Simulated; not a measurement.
# Run report: TiO₂, field-gradient calculation

- system: TiO₂ (C2/c, 6 atoms in the cell)
- method: DFT, PBE, PAW with the program's default frozen-core files, scalar-relativistic, no spin polarisation

The structure derives from an entry of the Crystallography Open Database. It belongs to a series of runs on one base structure; here: equal xy, yz and zx shear strains of +2 %, PAW files. Figures and captions count atoms from 1; the log counts them from 0 in places.

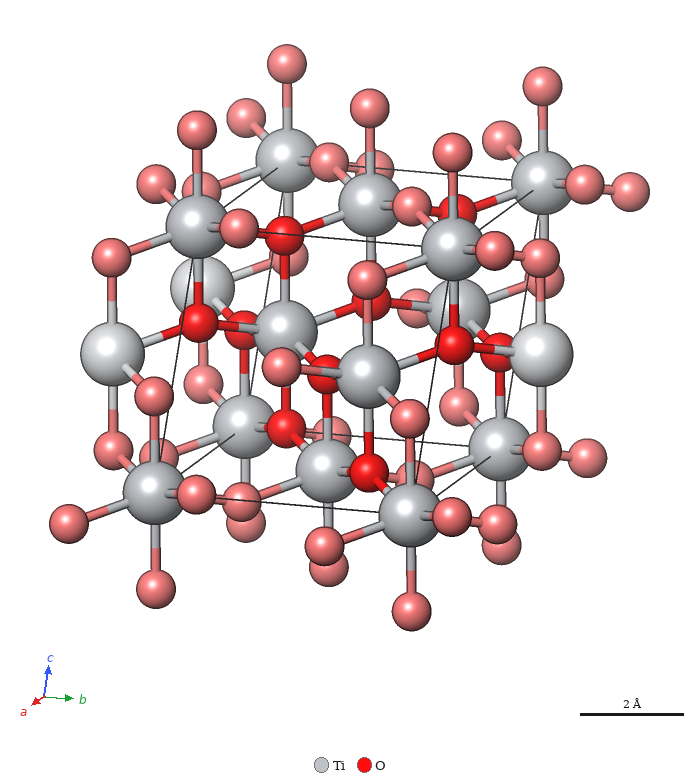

Fig. 1: The structure (ball-and-stick view of the cell 2 times as large as that of the calculation, set on its symmetry axes, seen slightly off an axis; neighbours outside the cell are drawn fainter). Near neighbours in the crystal (not all of them lie inside the picture): Ti has 6 O at 1.93 to 1.97 Å; O has 3 Ti at 1.93 to 1.97 Å.

## Input file
```yaml
crystal:
  lattice:
    - [-1.826005, 1.921145, 4.757]
    - [1.921145, -1.826005, 4.757]
    - [1.863855, 1.863855, -4.71915]
  atoms:
    - { symbol: Ti, position: [0.0, 0.0, 0.0] }
    - { symbol: Ti, position: [0.75, 0.25, 0.5] }
    - { symbol: O, position: [0.2066, 0.2066, 0.0] }
    - { symbol: O, position: [0.9566, 0.4566, 0.5] }
    - { symbol: O, position: [0.5434, 0.0434, 0.5] }
    - { symbol: O, position: [0.7934, 0.7934, 0.0] }
kpoints:
  mp_grid: { grid: [13, 13, 13] }
scf:
  occupations: { method: fermi_dirac, width: 0.08 }
hamiltonian:
  xc: pbe
  pseudopotentials: { kind: paw }
output:
  forces: true
  stress: true
  eigenvalues: true
  efg: { contact_densities: true }
  write_density: true
  write_potential: true
  elf: true
  volumetric_format: npy
```

Launched with:
```bash
dft run input.yaml --threads 2 --pin off --max-ram 6144MiB --backend cpu --events-out ev --progress --plain --runs-dir out
```

## Output
```
Engine: dft, x86_64-unknown-linux-gnu
Pseudopotentials: kind: paw
Pseudopotential: Ti, paw, valence charge 12, recommended cutoff 420 eV (normal), Ti.paw
Pseudopotential: O, paw, valence charge 6, recommended cutoff 420 eV (normal), O.paw
Functional definition: PBE
  parameter kappa = 0.804
  parameter beta = 0.06672455060314922
  exchange = pbe_x(kappa = kappa, mu = beta*pi^2/3)
  correlation = pbe_c(beta = beta)
Crystal: 6 atoms, lattice volume = 68.130 Å³
Basis set: ecut = 420 eV, 1313 PW (Γ), exchange–correlation on 80×80×80 points (8 copies of the dense FFT grid, shifted against one another)
Bands: 30, of which v1, the nominal top of the filled ones, is band 24 counted from 1 (23 counted from 0)
Symmetry: 4 space group operations
Space group: C2/c (ITA 15), of the structure as read, at distance tolerance 4.1e-5 Å
k-points: 595 of 2197
Non-local potential: Ti, projectors of the file, l = 0: 3, l = 1: 2, l = 2: 3, l = 3: 1
Non-local potential: O, projectors of the file, l = 0: 2, l = 1: 2, l = 2: 1
PAW form: soft (Blöchl's): semilocal exchange-correlation on the pseudo side does not see the compensation charge
PAW one-centre angular grid: Ti, 590 points (default); XC on 64 Gauss nodes
PAW one-centre angular grid: O, 110 points (default); XC on 64 Gauss nodes
Initial density: superposition of atomic densities (neutral atoms: chi_scale 0, normalization atom), corrected by the library's trained network
Initial wavefunctions: pseudopotential atomic-orbital guess
Functional: x = pbe(κ = 0.804, μ = 0.2195149727645171), c = pbe(β = 0.06672455060314922)
SCF iter   1: F=—  HF=-7277.434863 eV  |F-HF|=—  |Δ(HF+E_count)|=         —  Δρ=3.55e-3  dr2=3.34e-3  ethr=1.77e-3  ⟨swp⟩=4.6  Hψ=72047  notcnv=0
preconditioner: auto → Resta (q_TF=auto, 2.574 Å⁻¹)  ε∞=7.9  [insulator: Δε(μ)=2.187 eV  Ē_g=9.686 eV  σ=0.080 eV  W_gap=1.00  n_scr=18 (ndim 8)  ℏωp=25.4 eV  f_vac=0.103  D(μ)=0.00/eV (n_scr^D=0)  ε∞_Penn≈7.9]
SCF iter   2: F=—  HF=-7277.435961 eV  |F-HF|=—  |Δ(HF+E_count)|=   1.10e-3  Δρ=1.92e-3  dr2=8.88e-4  ethr=6.96e-6  ⟨swp⟩=2.1  Hψ=30133  notcnv=0
SCF iter   3: F=—  HF=-7277.436407 eV  |F-HF|=—  |Δ(HF+E_count)|=   4.47e-4  Δρ=9.62e-4  dr2=3.00e-4  ethr=1.85e-6  ⟨swp⟩=2.0  Hψ=24435  notcnv=0  defer=1
SCF iter   4: F=—  HF=-7277.436598 eV  |F-HF|=—  |Δ(HF+E_count)|=   1.91e-4  Δρ=1.56e-4  dr2=1.17e-5  ethr=6.25e-7  ⟨swp⟩=2.1  Hψ=26041  notcnv=0
SCF iter   5: F=—  HF=-7277.436532 eV  |F-HF|=—  |Δ(HF+E_count)|=   6.62e-5  Δρ=4.14e-5  dr2=8.93e-7  ethr=2.43e-8  ⟨swp⟩=2.5  Hψ=28749  notcnv=0
SCF iter   6: F=-7277.436533 eV  HF=-7277.436533 eV  |F-HF|=1.55e-7  |Δ(HF+E_count)|=   9.90e-7  Δρ=1.15e-5  dr2=5.95e-8  ethr=2.08e-10  ⟨swp⟩=7.5  Hψ=118962  notcnv=0
SCF 1 converged in 6 iterations: F = -7277.436533 eV  dr2 = 5.95e-8
  greatest PAW one-centre occupation: 0.999 electrons in one spin orbital (limit 2), on the Ti atom at site 1 (counted from 0), in its partial waves of l = 0
SCF converged after 6 iterations
Free energy (F): -7277.436533 eV
Harris-Foulkes:  -7277.436533 eV  (|F-HF|=1.55e-7)
Internal energy: -7277.436533 eV  (E = F + TS)
E sigma→0 (E₀):  -7277.436533 eV
Entropy (-TS):   -0.000000 eV (-0.000 meV/atom)
Fermi energy:    8.490093 eV
--- Per-component energies (eV) ---
  E_band       = -454.962657
  E_kinetic    = 1249.056103
  E_local      = -3583.399893  (includes V_loc(G=0)·N_el)
  E_nonlocal   = 196.620361
  E_hartree    = 1391.768149
  E_xc         = -493.088179
  E_vxc        = -624.475996  (∫ρ·V_xc dr)
  E_paw        = -2722.406944  (= ΣΔE_a)
  E_vpaw       = -476.310163  (= ΣTr[D̂ρ^β])
  E_aug_tail   = 0.010195  (compensation charges beyond the density's cutoff)
  E_ewald      = -3315.996326
  E_smearing   = -0.000000  (= −TS)
  E_closure    = 0.000000  (closes the sum)
  Σ components = -7277.436533   (vs F -7277.436533, Δ=0.00e0)
--- Forces (eV/Å), atoms counted from 1 ---
  atom   1  Ti    -0.06563161     0.06563161    -0.00000000
  atom   2  Ti     0.06563161    -0.06563161     0.00000000
  atom   3  O      0.02526380    -0.17594557     0.33390962
  atom   4  O     -0.17594557     0.02526380     0.33390962
  atom   5  O     -0.02526380     0.17594557    -0.33390962
  atom   6  O      0.17594557    -0.02526380    -0.33390962
  max |Σ_I F_I| component: 5.55e-17 eV/Å
--- Stress (GPa, compression-positive) ---
        4.636986      -1.175788      -1.991837
       -1.175788       4.636986      -1.991837
       -1.991836      -1.991836       8.688539
  P = ⅓ Tr σ = 5.9875 GPa (59.875 kbar)
--- PAW observables at the nuclei: V_zz in 10²¹ V/m², potentials from the cell's mean, atoms counted from 1 ---
  atom   1  Ti V_zz =    -0.672819   η = 0.4871   by run symmetry: allowed
            electrostatic potential = -2525.844027 V   contact ρ = 56792.369282 e/Å³
  atom   2  Ti V_zz =    -0.672819   η = 0.4871   by run symmetry: allowed
            electrostatic potential = -2525.844027 V   contact ρ = 56792.369282 e/Å³
  atom   3  O  V_zz =    +1.906925   η = 0.0928   by run symmetry: allowed
            electrostatic potential = -623.403463 V   contact ρ = 2157.355479 e/Å³
  atom   4  O  V_zz =    +1.906925   η = 0.0928   by run symmetry: allowed
            electrostatic potential = -623.403463 V   contact ρ = 2157.355479 e/Å³
  atom   5  O  V_zz =    +1.906925   η = 0.0928   by run symmetry: allowed
            electrostatic potential = -623.403463 V   contact ρ = 2157.355479 e/Å³
  atom   6  O  V_zz =    +1.906925   η = 0.0928   by run symmetry: allowed
            electrostatic potential = -623.403463 V   contact ρ = 2157.355479 e/Å³
--- Band table (eV; the first three rows and the last of 595) ---
  k-point 0: bands = ["-48.9809", "-48.9185", "-25.4747", "-25.2229", "-25.2207", "-25.1515", "-25.1463", "-25.0657", "-10.3456", "-9.2966", "-9.1622", "-8.8014", "3.3303", "3.4455", "3.4457", "3.9390", "5.1781", "5.2479", "5.2966", "6.4957", "6.6286", "6.6487", "6.7893", "6.9376", "9.4721", "10.2152", "11.3940", "11.3945", "11.4359", "11.4447"]
  k-point 1: bands = ["-48.9798", "-48.9192", "-25.4739", "-25.2344", "-25.2244", "-25.1525", "-25.1513", "-25.0632", "-10.2896", "-9.2641", "-9.1366", "-8.7844", "3.3218", "3.3224", "3.3777", "3.9445", "5.0643", "5.3246", "5.3480", "6.4246", "6.4789", "6.5017", "6.6228", "7.0061", "9.7348", "10.2570", "11.1378", "11.2649", "11.3257", "11.3653"]
  k-point 2: bands = ["-48.9764", "-48.9212", "-25.4714", "-25.2640", "-25.2345", "-25.1698", "-25.1502", "-25.0591", "-10.1296", "-9.1764", "-9.0634", "-8.7377", "3.0519", "3.2074", "3.2982", "3.9833", "4.7895", "5.3545", "5.4438", "5.8769", "6.0790", "6.2173", "6.7007", "7.1079", "10.2949", "10.3078", "10.7047", "11.0740", "11.1809", "11.4030"]
  k-point 594: bands = ["-48.9503", "-48.9491", "-25.2977", "-25.2773", "-25.2457", "-25.2282", "-25.1248", "-25.1236", "-9.7408", "-9.7066", "-9.0820", "-9.0613", "3.3605", "3.5354", "3.6431", "3.6827", "5.1458", "5.2324", "5.9207", "5.9956", "6.1311", "6.1845", "7.1125", "7.1443", "9.8689", "9.9577", "11.0629", "11.1407", "11.4123", "11.7222"]
```

## File rho_z.tsv
```
# z_ang	rho[e/angstrom^3]
# format = dft-planar-average/11
# lattice	-1.826005000	1.921145000	4.757000000
# lattice	1.921145000	-1.826005000	4.757000000
# lattice	1.863855000	1.863855000	-4.719150000
# sites	6
# site	22	0.000000000	0.000000000	0.000000000
# site	22	0.042710000	1.916285000	2.397425000
# site	8	0.019655924	0.019655924	1.965592400
# site	8	0.062365924	1.935940924	4.363017400
# site	8	0.023054076	1.896629076	0.431832600
# site	8	0.075484076	0.075484076	7.548407600
0.000000	9.986785e-1
0.135135	9.851785e-1
0.270270	9.455464e-1
0.405405	8.825336e-1
0.540539	8.011122e-1
0.675674	7.086606e-1
0.810809	6.145468e-1
0.945944	5.288957e-1
1.081079	4.608990e-1
1.216214	4.174324e-1
1.351349	4.025145e-1
1.486483	4.174324e-1
1.621618	4.608990e-1
1.756753	5.288957e-1
1.891888	6.145468e-1
2.027023	7.086606e-1
2.162158	8.011122e-1
2.297293	8.825336e-1
2.432427	9.455464e-1
2.567562	9.851785e-1
2.702697	9.986785e-1
2.837832	9.851785e-1
2.972967	9.455464e-1
3.108102	8.825336e-1
3.243237	8.011122e-1
3.378371	7.086606e-1
3.513506	6.145468e-1
3.648641	5.288957e-1
3.783776	4.608990e-1
3.918911	4.174324e-1
4.054046	4.025145e-1
4.189181	4.174324e-1
4.324315	4.608990e-1
4.459450	5.288957e-1
4.594585	6.145468e-1
4.729720	7.086606e-1
4.864855	8.011122e-1
4.999990	8.825336e-1
5.135125	9.455464e-1
5.270259	9.851785e-1
```

## File v_z.tsv
```
# z_ang	v_es[eV]	v_tot[eV]
# format = dft-planar-average/11
# xc	pbe
# density_cutoff_ev	1680
# datasets	Ti=:simpson_from_first_knot:soft	O=:simpson_from_first_knot:soft
# lattice	-1.826005000	1.921145000	4.757000000
# lattice	1.921145000	-1.826005000	4.757000000
# lattice	1.863855000	1.863855000	-4.719150000
# sites	6
# site	22	0.000000000	0.000000000	0.000000000
# site	22	0.042710000	1.916285000	2.397425000
# site	8	0.019655924	0.019655924	1.965592400
# site	8	0.062365924	1.935940924	4.363017400
# site	8	0.023054076	1.896629076	0.431832600
# site	8	0.075484076	0.075484076	7.548407600
0.000000	2.720710e0	-8.055526e0
0.135135	2.800817e0	-7.964722e0
0.270270	3.036893e0	-7.694846e0
0.405405	3.412548e0	-7.259560e0
0.540539	3.898687e0	-6.688609e0
0.675674	4.452981e0	-6.030026e0
0.810809	5.033216e0	-5.335116e0
0.945944	5.616434e0	-4.637820e0
1.081079	6.195294e0	-3.959006e0
1.216214	6.673101e0	-3.411420e0
1.351349	6.863251e0	-3.196037e0
1.486483	6.673101e0	-3.411420e0
1.621618	6.195294e0	-3.959006e0
1.756753	5.616434e0	-4.637820e0
1.891888	5.033216e0	-5.335116e0
2.027023	4.452981e0	-6.030026e0
2.162158	3.898687e0	-6.688609e0
2.297293	3.412548e0	-7.259560e0
2.432427	3.036893e0	-7.694846e0
2.567562	2.800817e0	-7.964722e0
2.702697	2.720710e0	-8.055526e0
2.837832	2.800817e0	-7.964722e0
2.972967	3.036893e0	-7.694846e0
3.108102	3.412548e0	-7.259560e0
3.243237	3.898687e0	-6.688609e0
3.378371	4.452981e0	-6.030026e0
3.513506	5.033216e0	-5.335116e0
3.648641	5.616434e0	-4.637820e0
3.783776	6.195294e0	-3.959006e0
3.918911	6.673101e0	-3.411420e0
4.054046	6.863251e0	-3.196037e0
4.189181	6.673101e0	-3.411420e0
4.324315	6.195294e0	-3.959006e0
4.459450	5.616434e0	-4.637820e0
4.594585	5.033216e0	-5.335116e0
4.729720	4.452981e0	-6.030026e0
4.864855	3.898687e0	-6.688609e0
4.999990	3.412548e0	-7.259560e0
5.135125	3.036893e0	-7.694846e0
5.270259	2.800817e0	-7.964722e0
```

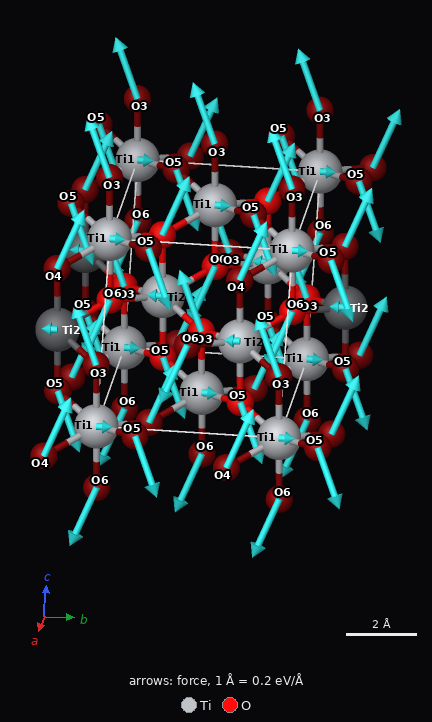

Fig. 2: Forces on the atoms as teal arrows (ball-and-stick view of the cell 2 times as large as that of the calculation, set on its symmetry axes, seen at an oblique angle; neighbours outside the cell are drawn fainter; atoms are numbered from 1 in the order of the input). The largest act on all 4 O atoms (0.38 eV/Å). The geometry is not a stationary point of this energy.

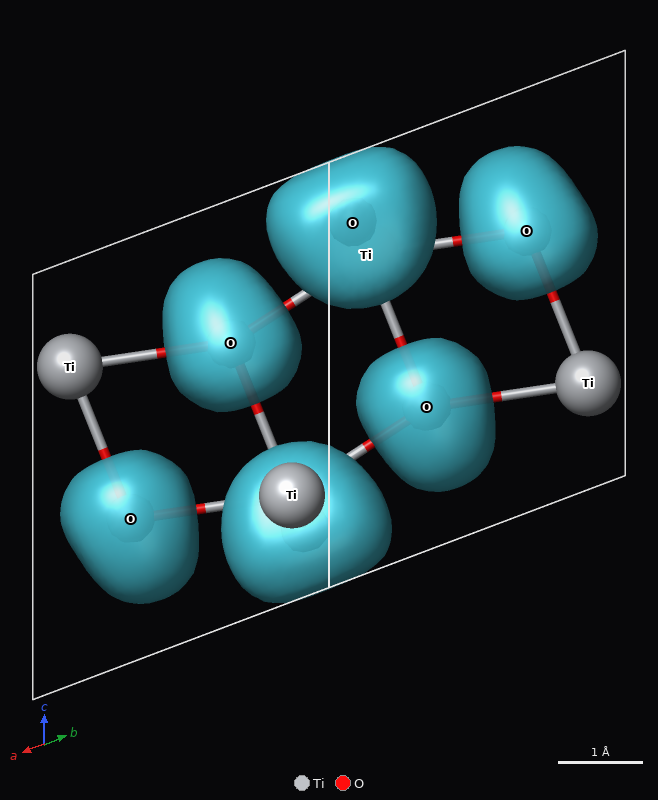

Fig. 3: Isosurface of the electron localisation function at 0.6 (cyan), seen along [110]. Core shells and regions of very low density are left out. Sticks mark near contacts. The outline is the cell set on symmetry axes. Values along the shortest contacts: Ti–O (1.93 Å): the ELF is about 0.20 at the midpoint. The fields are those of the smooth PAW valence density.

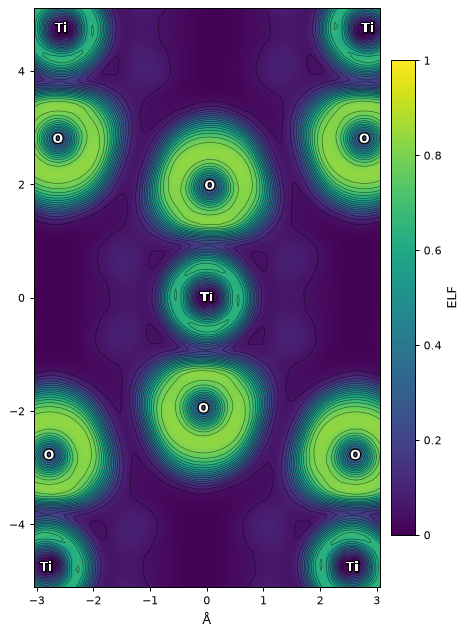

Fig. 4: ELF on the (010) plane of the conventional cell. The section cuts through Ti and O sites. The strong features right at Ti lie inside the PAW spheres (semicore, d or f shells) and say nothing about bonding.

## Results in brief

| quantity | value |
| --- | --- |
| outcome | converged |
| space group (tolerance 0.01 Å) | C2/c (15) |
| electrons treated | 48 |
| free energy | −7277.4365 eV |
| Fermi energy | 8.490 eV |
| pressure | 5.99 GPa |
| field gradient V_zz (10²¹ V/m²) | Ti −0.67, Ti −0.67, O 1.91, O 1.91, O 1.91, O 1.91 |
| largest force (length of the vector) | 0.378 eV/Å |
| hardware | 2 threads of Intel Xeon (Sapphire Rapids), 64 GiB of memory available, shared host |
| wall time | 36 s (CPU time 69 s) |
| peak memory | 1.1 GiB |
